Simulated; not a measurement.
# NH2Cl (triplet): correlated methods under varied settings at distance Cl1–H2 along a hydrogen transfer = 1.933 Å

Aim: run NH2Cl (triplet) at one geometry under a spread of methods, basis sets, frozen cores, active spaces and options, and see what each costs and gives.

The runs use an electronic-structure code, Gaussian basis; the settings change from run to run.

### 1 The system

The geometry derives from fragments relaxed apart (PBE0/def2-TZVP) and kept rigid, so it is no stationary point. A hydrogen atom is moved between rigid fragments.

4 atoms, charge 0, spin multiplicity 3.

Atoms are counted from 1 here; the program's logs count them from 0.

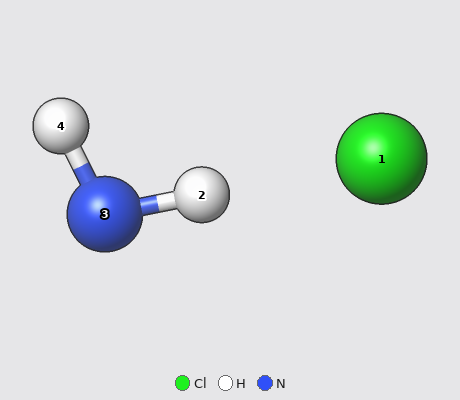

The geometry (chlorine green, hydrogen white, nitrogen blue); atoms are numbered from 1 in the order of the file.

### 2 MP2 on UHF/6-31G

Contents of in.yaml:

```yaml
crystal:
  periodic: [false, false, false]
  atoms:
    - {symbol: Cl, position_ang: [-2.037020, 0.251057, 0.000000]}
    - {symbol: H, position_ang: [-0.104020, 0.251057, 0.000000]}
    - {symbol: N, position_ang: [0.935980, 0.251057, 0.000000]}
    - {symbol: H, position_ang: [1.205061, -0.753170, 0.000000]}
basis:
  gaussian: {orbitals: 6-31G}
magnetization: {spin_polarized: true, initial_magnetization: 2}
correlation: {method: mp2, electrons: outside_noble_gas}
output: {forces: true}
```

The run is started by

```bash
dft run in.yaml --threads 1 --pin off --events-out ev --progress --plain --max-ram 2393MiB
```

What it wrote:

```text
Functional definition: HF
  name "HF"
  cite "Fock, Z. Phys. 61, 126 (1930) doi:10.1007/BF01340294"
  parent pbe
  exchange = exact_x
  correlation = 0
336 factors; integrals over basis functions are off by at most 2.9e-4 eV
mean field evaluation 1: about -14011.2098 eV, gradient 1.1e1 eV
mean field evaluation 2: about -14011.2101 eV, gradient 1.1e1 eV
mean field evaluation 4: about -14012.4421 eV, gradient 2.1e0 eV
mean field evaluation 8: about -14012.8014 eV, gradient 3.1e-1 eV
mean field evaluation 16: about -14012.8077 eV, gradient 1.3e-6 eV
mean field evaluation 32: about -14012.5822 eV, gradient 2.9e-6 eV
mean field evaluation 64: about -14012.5895 eV, gradient 1.2e-2 eV
mean field evaluation 96: about -14012.8067 eV, gradient 8.9e-2 eV
mean field evaluation 128: about -14012.8077 eV, gradient 7.5e-3 eV
mean field -14012.80768589 eV, -514.9611842343 hartree, gradient 1.3e-6 eV, S^2 2.020015; 11 other end points of the search recorded, 0 dependent functions left out
6 core orbitals not correlated: weight in the atoms' cores, before any rotation towards them, 1.000 or more for the frozen orbitals, at most 0.000 for the correlated occupied ones
reference -14012.80768589 eV, -514.9611842343 hartree; 8, 6 occupied and 12, 14 virtual orbitals, 336 factors
second order -3.15826999 eV of doubles, -0.00000000 eV of singles
the calculation of the forces begins
Total energy: -14015.96595588 eV, -515.0772485156 hartree
Atom 0 at    -2.037020     0.251057     0.000000 Å, force    -0.688755    -0.058678     0.000000 eV/Å
Atom 1 at    -0.104020     0.251057     0.000000 Å, force     0.053081     0.328577    -0.000000 eV/Å
Atom 2 at     0.935980     0.251057     0.000000 Å, force     0.486688    -0.335521     0.000000 eV/Å
Atom 3 at     1.205061    -0.753170     0.000000 Å, force     0.148986     0.065621     0.000000 eV/Å
Dipole moment:    -0.095249    -0.389949    -0.000000 e Å
```

Wall time 0.84 s (1 thread of Arm Neoverse V2, shared host).

From the report: ⟨S²⟩ of the determinant 2.020 (pure triplet: 2.00).

### 3 CASSCF(12,8)/cc-pVDZ

Edit in.yaml of step 2 so:

```diff
@@ -8,5 +8,5 @@
 basis:
-  gaussian: {orbitals: 6-31G}
-magnetization: {spin_polarized: true, initial_magnetization: 2}
-correlation: {method: mp2, electrons: outside_noble_gas}
-output: {forces: true}
+  gaussian: {orbitals: cc-pVDZ}
+magnetization: {spin_polarized: false, initial_magnetization: 2}
+correlation: {active_space: {window: {electrons: 12, orbitals: 8}}}
+scf: {lower_state_search: light}
```

Same command.

What it wrote, cut to the lines that bear on the results:

```text
Functional definition: HF
  name "HF"
  cite "Fock, Z. Phys. 61, 126 (1930) doi:10.1007/BF01340294"
  parent pbe
[...]
419 factors; integrals over basis functions are off by at most 1.5e-3 eV
[...]
mean field -14014.26235891 eV, -515.0146424817 hartree, gradient 5.3e-6 eV, S^2 2.000000; 13 other end points of the search recorded, 0 dependent functions left out
reference -14014.26235891 eV, -515.0146424817 hartree; 14, 12 occupied and 28, 30 virtual orbitals, 419 factors
state -14014.92685932 eV, -515.0390624212 hartree
Total energy: -14014.92685932 eV, -515.0390624212 hartree
```

Wall time 4.8 s (1 thread of Arm Neoverse V2, shared host).

From the report: 784 determinants; active occupations 2.00, 2.00, 2.00, 2.00, 1.97, 1.00, 1.00, 0.03.

### 4 CISDT/STO-3G

Edit in.yaml of step 3 so:

```diff
@@ -8,5 +8,6 @@
 basis:
-  gaussian: {orbitals: cc-pVDZ}
+  gaussian: {orbitals: STO-3G}
 magnetization: {spin_polarized: false, initial_magnetization: 2}
-correlation: {active_space: {window: {electrons: 12, orbitals: 8}}}
-scf: {lower_state_search: light}
+hamiltonian: {pseudopotentials: {relativity: none}}
+correlation: {active_space: {ras: {orbitals: [6, 2, 2], electrons: 14, max_holes: 3, max_particles: 3}, fixed_orbitals: true}}
+scf: {lower_state_search: off}
```

Launched as before.

What it wrote, cut to the lines that bear on the results:

```text
Functional definition: HF
  name "HF"
  cite "Fock, Z. Phys. 61, 126 (1930) doi:10.1007/BF01340294"
  parent pbe
[...]
179 factors; integrals over basis functions are off by at most 1.7e-5 eV
[...]
mean field -13860.59338876 eV, -509.3674119893 hartree, gradient 1.4e-6 eV, S^2 2.000000; 0 other end points of the search recorded, 0 dependent functions left out
reference -13860.59338876 eV, -509.3674119893 hartree; 14, 12 occupied and 2, 4 virtual orbitals, 179 factors
state -13862.01873969 eV, -509.4197926700 hartree
Total energy: -13862.01873969 eV, -509.4197926700 hartree
Checks for a lower state left out: stability, starts, cluster_reference, orbital_swaps, neighbouring_geometries, increment
```

Run time: 0.33 s. Hardware: 1 thread of Arm Neoverse V2, shared host.

From the report: 3,108 determinants.

### 5 HF/cc-pVDZ

Contents of in.yaml:

```yaml
crystal:
  periodic: [false, false, false]
  atoms:
    - {symbol: Cl, position_ang: [-2.037020, 0.251057, 0.000000]}
    - {symbol: H, position_ang: [-0.104020, 0.251057, 0.000000]}
    - {symbol: N, position_ang: [0.935980, 0.251057, 0.000000]}
    - {symbol: H, position_ang: [1.205061, -0.753170, 0.000000]}
basis:
  gaussian: {orbitals: cc-pVDZ}
magnetization: {spin_polarized: false, initial_magnetization: 2}
hamiltonian: {xc: hf}
output: {orbitals: {seedname: orbitals}}
```

Launched as before.

What it wrote, cut to the lines that bear on the results:

```text
Functional definition: HF
  name "HF"
  cite "Fock, Z. Phys. 61, 126 (1930) doi:10.1007/BF01340294"
  parent pbe
[...]
419 factors; integrals over basis functions are off by at most 1.5e-3 eV
[...]
mean field -14014.26235891 eV, -515.0146424817 hartree, gradient 4.9e-6 eV, S^2 2.000000; 3 other end points of the search recorded, 0 dependent functions left out
reference -14014.26235891 eV, -515.0146424817 hartree; 14, 12 occupied and 28, 30 virtual orbitals, 419 factors
Total energy: -14014.26235891 eV, -515.0146424817 hartree
```

It took 0.66 s on 1 thread of Arm Neoverse V2, shared host.

### 6 BCCD(T) on UHF/cc-pVDZ

Edit in.yaml of step 5 so:

```diff
@@ -8,5 +8,4 @@
 basis:
-  gaussian: {orbitals: cc-pVDZ}
-magnetization: {spin_polarized: false, initial_magnetization: 2}
-hamiltonian: {xc: hf}
-output: {orbitals: {seedname: orbitals}}
+  gaussian: {orbitals: cc-pVDZ, fitting: {mean_field: def2-universal-jkfit}}
+magnetization: {spin_polarized: true, initial_magnetization: 2}
+correlation: {method: bccd_t, electrons: valence}
```

Same command.

What it wrote, cut to the lines that bear on the results:

```text
Functional definition: HF
  name "HF"
  cite "Fock, Z. Phys. 61, 126 (1930) doi:10.1007/BF01340294"
  parent pbe
[...]
241 factors; integrals over basis functions are off by at most 2.3e-1 eV
[...]
mean field -14014.53019152 eV, -515.0244851486 hartree, gradient 1.6e-6 eV, S^2 2.023510; 17 other end points of the search recorded, 0 dependent functions left out
determinant -14014.53019152 eV, -515.0244851486 hartree, with singles and doubles -14022.61108593 eV, -515.3214525407 hartree
determinant -14014.34215468 eV, -515.0175749223 hartree, with singles and doubles -14022.34409525 eV, -515.3116408144 hartree
determinant -14014.33162376 eV, -515.0171879181 hartree, with singles and doubles -14022.32922116 eV, -515.3110942015 hartree
determinant -14012.27926796 eV, -514.9417652336 hartree, with singles and doubles -14020.33893496 eV, -515.2379525327 hartree
[...]
determinant -14014.53019152 eV, -515.0244851486 hartree, with singles and doubles -14022.61326692 eV, -515.3215326908 hartree
determinant -14014.34215468 eV, -515.0175749223 hartree, with singles and doubles -14022.34317940 eV, -515.3116071575 hartree
determinant -14014.33162376 eV, -515.0171879181 hartree, with singles and doubles -14022.32935007 eV, -515.3110989388 hartree
6 core orbitals not correlated: weight in the atoms' cores, before any rotation towards them, 1.000 or more for the frozen orbitals, at most 0.000 for the correlated occupied ones
reference -14014.53019152 eV, -515.0244851486 hartree; 8, 6 occupied and 28, 30 virtual orbitals, 241 factors
second order -7.08791147 eV of doubles, -0.00000000 eV of singles
cycle   1  -8.07421311 eV  change    8.9e-3 eV  update   7.5e-3
[...]
cycle  14  -8.07184390 eV  change    3.7e-6 eV  update   8.1e-6
perturbative correction -0.14386228 eV, -0.0052868412 hartree
Total energy: -14022.74589770 eV, -515.3264067818 hartree
```

Wall time 7.5 s (1 thread of Arm Neoverse V2, shared host).

From the report: ⟨S²⟩ of the determinant 2.024 (pure triplet: 2.00); correlation -8.2157 eV; largest double amplitude 0.04.

### 7 CASSCF(4,3)/cc-pVDZ

Contents of in.yaml:

```yaml
crystal:
  periodic: [false, false, false]
  atoms:
    - {symbol: Cl, position_ang: [-2.037020, 0.251057, 0.000000]}
    - {symbol: H, position_ang: [-0.104020, 0.251057, 0.000000]}
    - {symbol: N, position_ang: [0.935980, 0.251057, 0.000000]}
    - {symbol: H, position_ang: [1.205061, -0.753170, 0.000000]}
basis:
  gaussian: {orbitals: cc-pVDZ}
magnetization: {spin_polarized: false, initial_magnetization: 2}
correlation: {active_space: {window: {electrons: 4, orbitals: 3}}}
output: {forces: true}
```

Launched as before.

What it wrote, cut to the lines that bear on the results:

```text
Functional definition: HF
  name "HF"
  cite "Fock, Z. Phys. 61, 126 (1930) doi:10.1007/BF01340294"
  parent pbe
[...]
419 factors; integrals over basis functions are off by at most 1.5e-3 eV
[...]
mean field -14014.26235891 eV, -515.0146424817 hartree, gradient 5.3e-6 eV, S^2 2.000000; 13 other end points of the search recorded, 0 dependent functions left out
reference -14014.26235891 eV, -515.0146424817 hartree; 14, 12 occupied and 28, 30 virtual orbitals, 419 factors
state -14014.26235891 eV, -515.0146424817 hartree
[...]
Total energy: -14014.26235891 eV, -515.0146424817 hartree
Atom 0 at    -2.037020     0.251057     0.000000 Å, force    -1.002536    -0.026864    -0.000000 eV/Å
Atom 1 at    -0.104020     0.251057     0.000000 Å, force     1.629496    -0.139165    -0.000000 eV/Å
Atom 2 at     0.935980     0.251057     0.000000 Å, force    -0.171054    -0.700752     0.000000 eV/Å
Atom 3 at     1.205061    -0.753170     0.000000 Å, force    -0.455906     0.866781    -0.000000 eV/Å
Dipole moment:    -0.173996    -0.319692    -0.000000 e Å
```

Wall time 3.4 s (1 thread of Arm Neoverse V2, shared host).

From the report: 9 determinants; active occupations 2.00, 1.00, 1.00. With so small a space the active step adds no correlation: the energy is the mean field's.

### 8 HF/cc-pVDZ

Edit in.yaml of step 7 so:

```diff
@@ -10,3 +10,5 @@
 magnetization: {spin_polarized: false, initial_magnetization: 2}
-correlation: {active_space: {window: {electrons: 4, orbitals: 3}}}
-output: {forces: true}
+hamiltonian: {xc: hf}
+accuracy: high
+scf: {lower_state_search: full}
+output: {orbitals: {seedname: orbitals}}
```

Launched as before.

What it wrote, cut to the lines that bear on the results:

```text
Functional definition: HF
  name "HF"
  cite "Fock, Z. Phys. 61, 126 (1930) doi:10.1007/BF01340294"
  parent pbe
[...]
847 factors; integrals over basis functions are off by at most 4.1e-9 eV
[...]
mean field -14014.26241361 eV, -515.0146444920 hartree, gradient 4.3e-8 eV, S^2 2.000000; 10 other end points of the search recorded, 0 dependent functions left out
reference -14014.26241361 eV, -515.0146444920 hartree; 14, 12 occupied and 28, 30 virtual orbitals, 847 factors
Total energy: -14014.26241361 eV, -515.0146444920 hartree
```

It took 1.9 s on 1 thread of Arm Neoverse V2, shared host.

### 9 The runs in one table

Where basis and cores are those of an earlier UCCSDT(Q)/cc-pVDZ run (-14022.7785 eV), and the state is the same kind, the miss against it is given.

```
                 level         correlated  functions  energy (eV)  from UCCSDT(Q) (meV)    time
      MP2 on UHF/6-31G  outside noble gas         26  -14015.9660                        0.84 s
  CASSCF(12,8)/cc-pVDZ                            42  -14014.9269                7851.6   4.8 s
          CISDT/STO-3G  outside noble gas         16  -13862.0187                        0.33 s
            HF/cc-pVDZ                            42  -14014.2624                8516.1  0.66 s
BCCD(T) on UHF/cc-pVDZ            valence         42  -14022.7459                  32.6   7.5 s
   CASSCF(4,3)/cc-pVDZ                            42  -14014.2624                8516.1   3.4 s
            HF/cc-pVDZ                            42  -14014.2624                8516.1   1.9 s
```

### 10 Outcome

| quantity | value |
| --- | --- |
| runs | 7 |
| quickest | CISDT/STO-3G, 0.33 s |
| slowest | BCCD(T) on UHF/cc-pVDZ, 7.5 s |

What this shows: Total energies in different bases, with other cores or another treatment of relativity can't be set against each other. BCCD(T) on UHF/cc-pVDZ took 23 times as long as CISDT/STO-3G; the jobs differ in more than the method. Hartree-Fock, CASSCF and CASCI lack dynamic correlation by design, so their misses are mostly that.
